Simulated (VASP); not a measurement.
# Where the states of Ta lie

Ta (space group Im3̄m, No. 229), with a = 3.303 Å. Calculated in VASP with the PBEsol functional (14 × 14 × 14 k-points). Zero is the Fermi level.

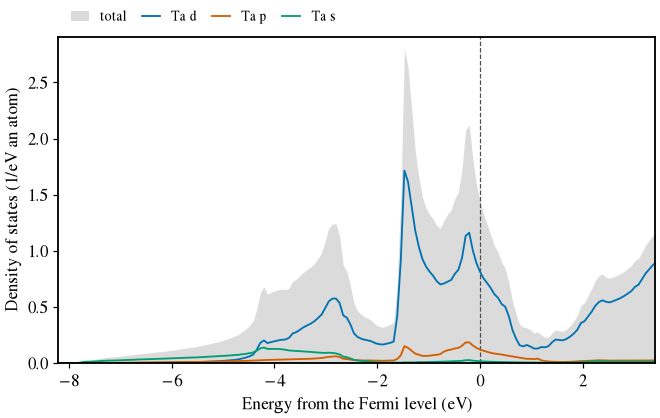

At the Fermi level there are 1.4 states per eV and atom; within 0.3 eV of it the states are mostly Ta d (about 55 %). By $\gamma = \pi^2 k_B^2 N(E_F)/3$ this means an electronic heat capacity of 3.4 mJ/(mol K²) times the temperature, before electron–phonon coupling raises it. From about −7.7 eV up to zero the filled states follow one another without a break and hold 5 electrons an atom; taken together they are mainly Ta d (about 50 %). The run's other 6 electrons an atom lie deeper. Shares are parts of the total, and like the curves by orbital they count only what lies inside spheres round the atoms. Spin–orbit coupling is left out; with Ta in the crystal it would split and shift some of these bands.

The run (VASP, SCF and DOS, PBEsol, Ta, 1 atom, k-mesh 14×14×14, cutoff 400 eV) took 9.6 s on 2 MPI ranks of AMD EPYC 7R43 (Zen 3), shared host.
